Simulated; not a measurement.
# NiO2: magnetic states

This session on NiO2 sets out to make a base run at the listed cell, then find which magnetic order is lowest, then follow the energy without spin against volume.

Computed with an electronic-structure code (DFT PBEsol, scalar-relativistic, plane waves, PAW, unless a step's input says otherwise).

## (1) The structure to begin with

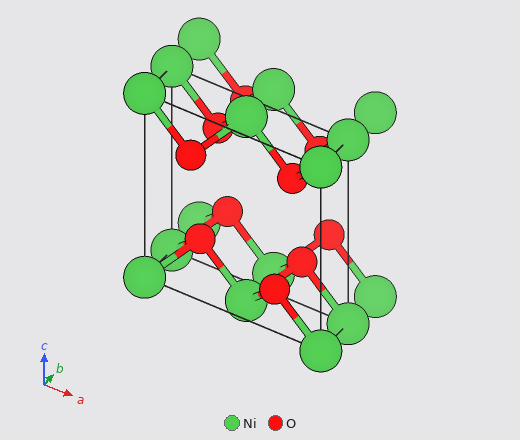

Start, viewed slightly off an axis; nickel green, oxygen red. 1×2×1 cells are drawn. Atoms on the faces are drawn again on the opposite ones. The cell drawn here is the conventional one.

Cell or atoms stand a little off a more symmetric structure (R-3m at a tolerance of 0.3 Å), so results at this geometry aren't those of that ideal crystal.

Structure file:

```
CELL_PARAMETERS angstrom
2.43770 -1.40705 0.00000
2.43770 1.40705 0.00000
-1.60732 0.00000 4.52531
ATOMIC_POSITIONS crystal
Ni 0.00000 0.00000 0.00000
O 0.73800 0.73800 0.23100
O 0.26200 0.26200 0.76900
```

The structure comes from the Crystallography Open Database; it is used as listed.

## (2) Probe: one point at the start

input.yaml

```yaml
crystal:
  lattice:
    - [2.4377, -1.40705, 0.0]
    - [2.4377, 1.40705, 0.0]
    - [-1.60732, 0.0, 4.52531]
  atoms:
    - { symbol: Ni, position: [0.0, 0.0, 0.0], spin: 2.0 }
    - { symbol: O, position: [0.738, 0.738, 0.231] }
    - { symbol: O, position: [0.262, 0.262, 0.769] }
basis:
  ecutwfc: 420
kpoints:
  mp_grid: { grid: [8, 8, 4] }
hamiltonian:
  xc: pbesol
scf:
  occupations: { method: gaussian, width: 0.1 }
output:
  forces: true
  stress: true
  eigenvalues: true
  populations: true
magnetization:
  spin_polarized: true
```

Launch:

```bash
$ dft run input.yaml --threads 1 --pin off --max-ram 2560MiB --backend cpu --events-out ev --progress --plain --runs-dir out
```

The log of the run, shortened:

```text
Warning: RAYON_NUM_THREADS=1 ignored (pool sized by the plan → 1); use --threads N
[...]
Pseudopotentials: kind: paw
Pseudopotential: Ni, paw, valence charge 18, recommended cutoff 420 eV (normal), Ni.paw
Pseudopotential: O, paw, valence charge 6, recommended cutoff 420 eV (normal), O.paw
Functional definition: PBEsol
[...]
Crystal: 3 atoms, lattice volume = 31.043 Å³
Basis set: ecut = 420 eV, 613 PW (Γ), exchange–correlation on 40×40×72 points (8 copies of the dense FFT grid, shifted against one another)
Bands: 20, of which v1, the nominal top of the filled ones, is band 15 counted from 1 (14 counted from 0)
Symmetry: 4 space group operations
Space group: C2/m (ITA 12), of the structure as read, at distance tolerance 3.1e-5 Å
Magnetic group: BNS 12.58 (UNI 65), of the structure as read, at distance tolerance 3.1e-5 Å
k-points: 78 of 256
[...]
Starting moments: Σ|m| = 2 μB on 1 of 3 sites
[...]
SCF iter   1: F=—  HF=-6923.705458 eV  |F-HF|=—  |Δ(HF+E_count)|=         —  Δρ=2.61e-1 (↑9.05e-2 ↓2.61e-1)  dr2=1.39e1  dr2_m=7.23e0  M=0.001 μB ∫|m|=0.221 μB  β_m=0.30  ethr=3.10e-3  ⟨swp⟩=5.7  Hψ=13143  notcnv=0
[...]
SCF iter  12: F=-6923.543161 eV  HF=-6923.543161 eV  |F-HF|=1.73e-10  |Δ(HF+E_count)|=  2.60e-10  Δρ=5.34e-7 (↑5.34e-7 ↓4.45e-7)  dr2=1.77e-10  dr2_m=9.31e-12  M=-0.000 μB ∫|m|=0.000 μB  ethr=9.65e-12  ⟨swp⟩=7.7  Hψ=12359  notcnv=0
[...]
WARN: the starting moments were not kept: the SCF closed with an absolute magnetisation of 2.5e-6 μB, where they sum to 2 μB in size (1 site). That is at most 0.1 of that sum. Measured as dr2_m measures the in/out step, that magnetisation stands 2.4e-12 eV from none, at or under the [...]
SCF converged after 12 iterations
Magnetization: -0.0000 μB (15.0000 up, 15.0000 down)
Absolute magnetization: 0.0000 μB (∫|ρ↑−ρ↓|, with the PAW one-centre terms)
Spin contamination: 0.0000 ħ² per cell (⟨S²⟩ above its minimum at these occupations)
Per-site moments (μB) at R_I (Å): [(5.482732603210302e-7, 0.7929389437915166), (-5.572811023859801e-7, 0.7929389437915167), (-5.572811023770634e-7, 0.7929389437915166)]
Free energy (F): -6923.543161 eV
[...]
E sigma→0 (E₀):  -6923.543161 eV
Fermi energy:    7.612918 eV
[...]
--- Forces (eV/Å), atoms counted from 1 ---
  atom   1  Ni     0.00000000     0.00000000     0.00000000
  atom   2  O      0.20387796     0.00000000    -2.10840863
  atom   3  O     -0.20387796    -0.00000000     2.10840863
[...]
--- Stress (GPa, compression-positive) ---
      -16.133892      -0.000000       2.145406
       -0.000000     -15.073193       0.000000
        2.145406       0.000000     -20.892351
  P = ⅓ Tr σ = -17.3665 GPa (-173.665 kbar)
--- Band table (eV; the first three rows and the last of 156) ---
  k-point 0 ↑: bands = ["-96.4060", "-56.9442", "-56.9105", "-56.8160", "-11.6869", "-9.6722", "1.5344", "2.5266", "2.6090", "5.3708", "5.4089", "6.4347", "6.5034", "6.6796", "6.8346", "9.1028", "9.2164", "14.4440", "18.0060", "22.5986"]
[...]
--- Löwdin populations: 3 sites ---
  site symbol       q [e]    m [muB]
     0     Ni     16.7825     0.0000
     1      O      6.5461    -0.0000
     2      O      6.5461    -0.0000
  spilling = 0.004176 (of n_electrons = 30.000000)
```

Wall time 10 s (1 thread of Arm Neoverse V1, shared host); peak memory 0.36 GiB.

By site:

```csv
atom,Löwdin electrons
Ni1,16.78
O2,6.55
O3,6.55
```

From the probe: pressure -17.4 GPa, largest force 2.12 eV/Å, gap on this mesh 0.71 eV. By this gap the next run takes a mesh of 12×12×6 and a smearing of 0.02 eV.

## (3) Base run on a denser mesh

input.yaml

```yaml
crystal:
  lattice:
    - [2.4377, -1.40705, 0.0]
    - [2.4377, 1.40705, 0.0]
    - [-1.60732, 0.0, 4.52531]
  atoms:
    - { symbol: Ni, position: [0.0, 0.0, 0.0] }
    - { symbol: O, position: [0.738, 0.738, 0.231] }
    - { symbol: O, position: [0.262, 0.262, 0.769] }
basis:
  ecutwfc: 420
kpoints:
  mp_grid: { grid: [12, 12, 6] }
hamiltonian:
  xc: pbesol
scf:
  occupations: { method: gaussian, width: 0.02 }
output:
  forces: true
  stress: true
  eigenvalues: true
  populations: true
```

Launch:

```bash
$ dft run input.yaml --threads 1 --pin off --max-ram 2560MiB --backend cpu --events-out ev --progress --plain --runs-dir out
```

The log of the run, shortened:

```text
Warning: RAYON_NUM_THREADS=1 ignored (pool sized by the plan → 1); use --threads N
[...]
[... 4 set-up lines as earlier in the session ...]
[...]
Crystal: 3 atoms, lattice volume = 31.043 Å³
Basis set: ecut = 420 eV, 613 PW (Γ), exchange–correlation on 40×40×72 points (8 copies of the dense FFT grid, shifted against one another)
Bands: 19, of which v1, the nominal top of the filled ones, is band 15 counted from 1 (14 counted from 0)
[... 2 set-up lines as earlier in the session ...]
k-points: 242 of 864
[...]
SCF iter   1: F=—  HF=-6923.558733 eV  |F-HF|=—  |Δ(HF+E_count)|=         —  Δρ=1.61e-2  dr2=5.69e-2  ethr=1.77e-3  ⟨swp⟩=5.2  Hψ=19594  notcnv=0
[...]
SCF converged after 7 iterations
Free energy (F): -6923.543297 eV
[...]
E sigma→0 (E₀):  -6923.543297 eV
Fermi energy:    7.624431 eV
[...]
--- Forces (eV/Å), atoms counted from 1 ---
  atom   1  Ni     0.00000000     0.00000000     0.00000000
  atom   2  O      0.20369795     0.00000000    -2.10721923
  atom   3  O     -0.20369795    -0.00000000     2.10721923
[...]
--- Stress (GPa, compression-positive) ---
      -16.135470      -0.000000       2.146759
       -0.000000     -15.075490       0.000000
        2.146769       0.000000     -20.897088
  P = ⅓ Tr σ = -17.3693 GPa (-173.693 kbar)
--- Band table (eV; the first three rows and the last of 242) ---
  k-point 0: bands = ["-96.4058", "-56.9441", "-56.9104", "-56.8157", "-11.6871", "-9.6723", "1.5343", "2.5266", "2.6090", "5.3710", "5.4091", "6.4345", "6.5032", "6.6797", "6.8344", "9.1027", "9.2164", "14.4439", "18.0060"]
[...]
--- Löwdin populations: 3 sites ---
  site symbol       q [e]
     0     Ni     16.7825
     1      O      6.5461
     2      O      6.5461
  spilling = 0.004175 (of n_electrons = 30.000000)
```

It took 10 s on 1 thread of Arm Neoverse V1, shared host; peak memory 0.39 GiB.

By site:

```csv
atom,Löwdin electrons
Ni1,16.78
O2,6.55
O3,6.55
```

Result: -2307.8478 eV/atom at zero smearing, pressure -17.37 GPa, largest force 2.117 eV/Å and a gap of 0.68 eV on the mesh.

## (4) Magnetic start: large parallel starting moments

input.yaml, as its differences from that of step 3:

```diff
@@ -6,3 +6,3 @@
   atoms:
-    - { symbol: Ni, position: [0.0, 0.0, 0.0] }
+    - { symbol: Ni, position: [0.0, 0.0, 0.0], spin: 3.5 }
     - { symbol: O, position: [0.738, 0.738, 0.231] }
@@ -22 +22,3 @@
   populations: true
+magnetization:
+  spin_polarized: true
```

Launch:

```bash
$ dft run input.yaml --threads 1 --pin off --max-ram 2560MiB --backend cpu --events-out ev --progress --plain --runs-dir out
```

The log of the run, shortened:

```text
Warning: where an SCF of this run starts from atoms to list the orders of its open shells, Ni (site 0, from 0) starts with 2.00 μB on its 3d shell, in the place of the 3.50 μB that the deck gives it: its open shells can hold no more by Hund's first rule. To start from spheres of the given [...]
Warning: RAYON_NUM_THREADS=1 ignored (pool sized by the plan → 1); use --threads N
[...]
[... 4 set-up lines as earlier in the session ...]
[...]
Crystal: 3 atoms, lattice volume = 31.043 Å³
Basis set: ecut = 420 eV, 613 PW (Γ), exchange–correlation on 40×40×72 points (8 copies of the dense FFT grid, shifted against one another)
Bands: 21, of which v1, the nominal top of the filled ones, is band 15 counted from 1 (14 counted from 0)
[... 2 set-up lines as earlier in the session ...]
Magnetic group: BNS 12.58 (UNI 65), of the structure as read, at distance tolerance 3.1e-5 Å
k-points: 242 of 864
[...]
WARN: the starting moments were not kept: the SCF closed with an absolute magnetisation of 2.1e-6 μB, where they sum to 3.5 μB in size (1 site). That is at most 0.1 of that sum. Measured as dr2_m measures the in/out step, that magnetisation stands 1.9e-12 eV from none, at or under the [...]
Absolute magnetization: 0.0000 μB (∫|ρ↑−ρ↓|, with the PAW one-centre terms)
Spin contamination: 0.0000 ħ² per cell (⟨S²⟩ above its minimum at these occupations)
Per-site moments (μB) at R_I (Å): [(4.722664220749749e-7, 0.7929389437915166), (-4.451085117475698e-7, 0.7929389437915167), (-4.4510851175803937e-7, 0.7929389437915166)]
Free energy (F): -6923.543297 eV
[...]
E sigma→0 (E₀):  -6923.543297 eV
Fermi energy:    7.624384 eV
[...]
--- Forces (eV/Å), atoms counted from 1 ---
  atom   1  Ni     0.00000000     0.00000000     0.00000000
  atom   2  O      0.20369974     0.00000000    -2.10697116
  atom   3  O     -0.20369974    -0.00000000     2.10697116
[...]
--- Stress (GPa, compression-positive) ---
      -16.133567      -0.000000       2.146797
       -0.000000     -15.073493       0.000000
        2.146797       0.000000     -20.894386
  P = ⅓ Tr σ = -17.3671 GPa (-173.671 kbar)
--- Band table (eV; the first three rows and the last of 484) ---
  k-point 0 ↑: bands = ["-96.4059", "-56.9442", "-56.9105", "-56.8158", "-11.6871", "-9.6723", "1.5343", "2.5265", "2.6090", "5.3708", "5.4090", "6.4346", "6.5033", "6.6797", "6.8344", "9.1027", "9.2164", "14.4439", "18.0060", "22.5984", "26.5797"]
[...]
--- Löwdin populations: 3 sites ---
  site symbol       q [e]    m [muB]
     0     Ni     16.7825     0.0000
     1      O      6.5461    -0.0000
     2      O      6.5461    -0.0000
  spilling = 0.004175 (of n_electrons = 30.000000)
```

Wall time 29 s (1 thread of Arm Neoverse V1, shared host); peak memory 0.49 GiB.

Result: -2307.8478 eV/atom at zero smearing, pressure -17.37 GPa, largest force 2.117 eV/Å and a gap of 0.68 eV on the mesh. The moments have vanished. The log warns that the starting moments were lost.

## (5) Start: antiferromagnetic, doubled cell, propagation vector (0, 0, 1/2)

input.yaml

```yaml
crystal:
  lattice:
    - [2.4377, -1.40705, 0.0]
    - [2.4377, 1.40705, 0.0]
    - [-3.21464, 0.0, 9.05062]
  atoms:
    - { symbol: Ni, position: [0.0, 0.0, 0.0], spin: 2.0 }
    - { symbol: O, position: [0.738, 0.738, 0.1155] }
    - { symbol: O, position: [0.262, 0.262, 0.3845] }
    - { symbol: Ni, position: [0.0, 0.0, 0.5], spin: -2.0 }
    - { symbol: O, position: [0.738, 0.738, 0.6155] }
    - { symbol: O, position: [0.262, 0.262, 0.8845] }
basis:
  ecutwfc: 420
kpoints:
  mp_grid: { grid: [12, 12, 3] }
hamiltonian:
  xc: pbesol
scf:
  occupations: { method: gaussian, width: 0.02 }
output:
  forces: true
  stress: true
  eigenvalues: true
  populations: true
magnetization:
  spin_polarized: true
```

Launch:

```bash
$ dft run input.yaml --threads 1 --pin off --max-ram 2560MiB --backend cpu --events-out ev --progress --plain --runs-dir out
```

The log of the run, shortened:

```text
Warning: RAYON_NUM_THREADS=1 ignored (pool sized by the plan → 1); use --threads N
[...]
[... 4 set-up lines as earlier in the session ...]
[...]
Crystal: 6 atoms, lattice volume = 62.087 Å³
Basis set: ecut = 420 eV, 1223 PW (Γ), exchange–correlation on 40×40×144 points (8 copies of the dense FFT grid, shifted against one another)
Bands: 39, of which v1, the nominal top of the filled ones, is band 30 counted from 1 (29 counted from 0)
[... 1 set-up line as earlier in the session ...]
Space group: C2/m (ITA 12), of the structure as read, at distance tolerance 4.0e-5 Å
Magnetic group: BNS 12.63 (UNI 70), of the structure as read, at distance tolerance 4.0e-5 Å
k-points: 121 of 432
[...]
Starting moments: Σ|m| = 4 μB on 2 of 6 sites
Starting magnetic order: antiferromagnet; a translation exchanges its spin sublattices: spin-degenerate at every k-point
[...]
WARN: the starting moments were not kept: the SCF closed with an absolute magnetisation of 2.9e-6 μB, where they sum to 4 μB in size (2 sites). That is at most 0.1 of that sum. Measured as dr2_m measures the in/out step, that magnetisation stands 3.0e-12 eV from none, at or under the [...]
Free energy (F): -13847.086594 eV
[...]
E sigma→0 (E₀):  -13847.086594 eV
Fermi energy:    7.624389 eV
[...]
--- Forces (eV/Å), atoms counted from 1 ---
  atom   1  Ni     0.00000000     0.00000000     0.00000000
  atom   2  O      0.20370041    -0.00000000    -2.10698938
  atom   3  O     -0.20370041     0.00000000     2.10698938
  atom   4  Ni     0.00000000     0.00000000     0.00000000
  atom   5  O      0.20370041    -0.00000000    -2.10698938
  atom   6  O     -0.20370041     0.00000000     2.10698938
[...]
--- Stress (GPa, compression-positive) ---
      -16.133771      -0.000000       2.146797
       -0.000000     -15.073697      -0.000000
        2.146797      -0.000000     -20.894638
  P = ⅓ Tr σ = -17.3674 GPa (-173.674 kbar)
--- Band table (eV; the first three rows and the last of 242) ---
[...]
--- Löwdin populations: 6 sites ---
  site symbol       q [e]    m [muB]
     0     Ni     16.7825    -0.0000
     1      O      6.5461     0.0000
     2      O      6.5461    -0.0000
     3     Ni     16.7825     0.0000
     4      O      6.5461    -0.0000
     5      O      6.5461     0.0000
  spilling = 0.004175 (of n_electrons = 60.000000)
```

Wall time 69 s (1 thread of Arm Neoverse V1, shared host); peak memory 0.79 GiB.

Result: -2307.8478 eV/atom at zero smearing, pressure -17.37 GPa, largest force 2.117 eV/Å and a gap of 0.68 eV on the mesh. The moments have vanished. The log warns that the starting moments were lost.

## (6) The magnetic starts in order of energy

All runs keep the base geometry. A propagation vector, in units of the reciprocal vectors, doubles the cell. Energies are extrapolated to zero smearing. The moments by site are integrated in spheres around the atoms, sized by the neighbour distance.

```csv
start,ends,energy above the lowest (meV/atom),site moments (μB),gap on the mesh (eV),pressure (GPa),CPU time
no spin,non-magnetic (imposed),0.00,none,0.68,-17.4,10 s
large parallel starting moments,non-magnetic,0.00,none over 0.05,0.68,-17.4,29 s
"antiferromagnetic, doubled cell, propagation vector (0, 0, 1/2)",non-magnetic,0.00,none over 0.05,0.68,-17.4,69 s
```

## (7) V/V0 = 1.06, start: no spin polarisation

input.yaml

```yaml
crystal:
  lattice:
    - [2.4855101772, -1.4346462218, 0.0]
    - [2.4855101772, 1.4346462218, 0.0]
    - [-1.6388440817, 0.0, 4.6140641014]
  atoms:
    - { symbol: Ni, position: [0.0, 0.0, 0.0] }
    - { symbol: O, position: [0.738, 0.738, 0.231] }
    - { symbol: O, position: [0.262, 0.262, 0.769] }
basis:
  ecutwfc: 420
kpoints:
  mp_grid: { grid: [12, 12, 6] }
hamiltonian:
  xc: pbesol
scf:
  occupations: { method: gaussian, width: 0.02 }
output:
  forces: true
  stress: true
  eigenvalues: true
  write_density: true
  write_potential: true
  elf: true
  volumetric_format: npy
```

Launch:

```bash
$ dft run input.yaml --threads 1 --pin off --max-ram 2560MiB --backend cpu --events-out ev --progress --plain --runs-dir out
```

The log of the run, shortened:

```text
Warning: RAYON_NUM_THREADS=1 ignored (pool sized by the plan → 1); use --threads N
[...]
[... 4 set-up lines as earlier in the session ...]
[...]
Crystal: 3 atoms, lattice volume = 32.906 Å³
Basis set: ecut = 420 eV, 659 PW (Γ), exchange–correlation on 40×40×72 points (8 copies of the dense FFT grid, shifted against one another)
Bands: 19, of which v1, the nominal top of the filled ones, is band 15 counted from 1 (14 counted from 0)
[... 1 set-up line as earlier in the session ...]
Space group: C2/m (ITA 12), of the structure as read, at distance tolerance 3.2e-5 Å
k-points: 242 of 864
[...]
SCF iter   1: F=—  HF=-6923.315121 eV  |F-HF|=—  |Δ(HF+E_count)|=         —  Δρ=1.71e-2  dr2=7.66e-2  ethr=1.77e-3  ⟨swp⟩=5.1  Hψ=19431  notcnv=0
[...]
SCF iter   8: F=-6923.298508 eV  HF=-6923.298508 eV  |F-HF|=2.93e-9  |Δ(HF+E_count)|=   1.82e-9  Δρ=4.24e-6  dr2=3.43e-9  ethr=3.33e-10  ⟨swp⟩=7.9  Hψ=26903  notcnv=0
[...]
SCF converged after 8 iterations
Free energy (F): -6923.298508 eV
[...]
E sigma→0 (E₀):  -6923.298508 eV
Fermi energy:    6.694165 eV
[...]
--- Forces (eV/Å), atoms counted from 1 ---
  atom   1  Ni    -0.00000000     0.00000000    -0.00000000
  atom   2  O      0.16373605    -0.00000000    -2.57238737
  atom   3  O     -0.16373605     0.00000000     2.57238737
[...]
--- Stress (GPa, compression-positive) ---
      -23.715879      -0.000000       1.669874
       -0.000000     -23.384352      -0.000000
        1.669875      -0.000000     -25.804597
  P = ⅓ Tr σ = -24.3016 GPa (-243.016 kbar)
--- Band table (eV; the first three rows and the last of 242) ---
  k-point 0: bands = ["-97.1575", "-57.6943", "-57.6619", "-57.5683", "-12.1407", "-10.3572", "1.0368", "1.9798", "2.0595", "4.6326", "4.6674", "5.6044", "5.6718", "5.8225", "5.9878", "8.0734", "8.1793", "13.0871", "16.8381"]
[...]
```

It took 12 s on 1 thread of Arm Neoverse V1, shared host; peak memory 0.4 GiB.

Axes a, b and c in the maps are those of this run's conventional cell (a, b, c = 4.971, 2.869, 4.896 Å).

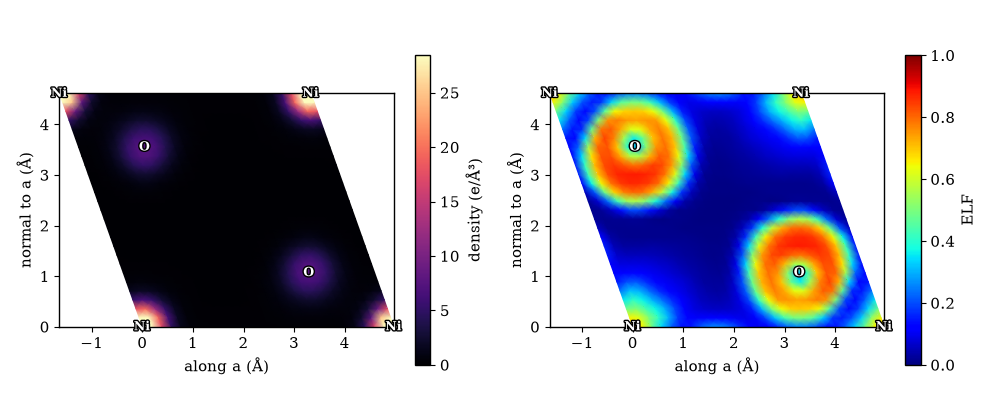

Density (left) and ELF (right) in a lattice plane of the grid's cell (edges 4.97 and 4.90 Å, at 0.000 of the third edge), which holds Ni and O. Only atoms in the plane are labelled; the density scale stops at 28.44 e/Å³. Both are smooth fields of the valence electrons: close to the nuclei they are not physical.

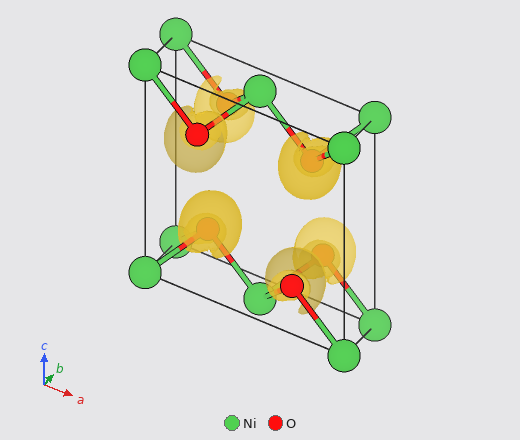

Surface of ELF = 0.78, drawn in one cell.

Maxima of ELF outside the ion cores: 0.88 beside O, off the lines to its neighbours, 0.5 Å from O; 0.84 in the shell around O, 0.6 Å from O.

Read-out: -2307.7662 eV/atom at zero smearing, pressure -24.30 GPa, largest force 2.578 eV/Å and a gap of 0.63 eV on the mesh.

## (8) V/V0 = 1.12, start: no spin polarisation

input.yaml

```yaml
crystal:
  lattice:
    - [2.5315485744, -1.4612197652, 0.0]
    - [2.5315485744, 1.4612197652, 0.0]
    - [-1.669199924, 0.0, 4.6995290968]
  atoms:
    - { symbol: Ni, position: [0.0, 0.0, 0.0] }
    - { symbol: O, position: [0.738, 0.738, 0.231] }
    - { symbol: O, position: [0.262, 0.262, 0.769] }
basis:
  ecutwfc: 420
kpoints:
  mp_grid: { grid: [12, 12, 6] }
hamiltonian:
  xc: pbesol
scf:
  occupations: { method: gaussian, width: 0.02 }
output:
  forces: true
  stress: true
  eigenvalues: true
```

Launch:

```bash
$ dft run input.yaml --threads 1 --pin off --max-ram 2560MiB --backend cpu --events-out ev --progress --plain --runs-dir out
```

The log of the run, shortened:

```text
Warning: RAYON_NUM_THREADS=1 ignored (pool sized by the plan → 1); use --threads N
[...]
[... 4 set-up lines as earlier in the session ...]
[...]
Crystal: 3 atoms, lattice volume = 34.769 Å³
Basis set: ecut = 420 eV, 669 PW (Γ), exchange–correlation on 40×40×72 points (8 copies of the dense FFT grid, shifted against one another)
Bands: 19, of which v1, the nominal top of the filled ones, is band 15 counted from 1 (14 counted from 0)
[... 1 set-up line as earlier in the session ...]
Space group: C2/m (ITA 12), of the structure as read, at distance tolerance 3.3e-5 Å
k-points: 242 of 864
[...]
SCF iter   1: F=—  HF=-6923.004418 eV  |F-HF|=—  |Δ(HF+E_count)|=         —  Δρ=1.78e-2  dr2=9.41e-2  ethr=1.77e-3  ⟨swp⟩=5.0  Hψ=19338  notcnv=0
[...]
SCF iter   8: F=-6922.987039 eV  HF=-6922.987039 eV  |F-HF|=9.32e-9  |Δ(HF+E_count)|=  9.80e-10  Δρ=7.16e-6  dr2=1.10e-8  ethr=3.33e-10  ⟨swp⟩=4.4  Hψ=17459  notcnv=0
[...]
SCF converged after 8 iterations
Free energy (F): -6922.987039 eV
[...]
E sigma→0 (E₀):  -6922.987039 eV
Fermi energy:    5.867218 eV
[...]
--- Forces (eV/Å), atoms counted from 1 ---
  atom   1  Ni     0.00000000     0.00000000     0.00000000
  atom   2  O      0.13054099     0.00000000    -2.92215454
  atom   3  O     -0.13054099     0.00000000     2.92215454
[...]
--- Stress (GPa, compression-positive) ---
      -28.848890       0.000000       1.292268
        0.000000     -29.060983       0.000000
        1.292270       0.000000     -28.978924
  P = ⅓ Tr σ = -28.9629 GPa (-289.629 kbar)
--- Band table (eV; the first three rows and the last of 242) ---
  k-point 0: bands = ["-97.8289", "-58.3647", "-58.3335", "-58.2412", "-12.5526", "-10.9694", "0.5906", "1.4899", "1.5669", "3.9711", "4.0028", "4.8666", "4.9324", "5.0571", "5.2326", "7.1575", "7.2566", "11.8858", "15.7929"]
[...]
```

Run time: 8.3 s. Hardware: 1 thread of Arm Neoverse V1, shared host; peak memory 0.4 GiB.

This run gives -2307.6623 eV/atom at zero smearing, pressure -28.96 GPa, largest force 2.925 eV/Å and a gap of 0.59 eV on the mesh.

(Part 1 of 2 ends here.)
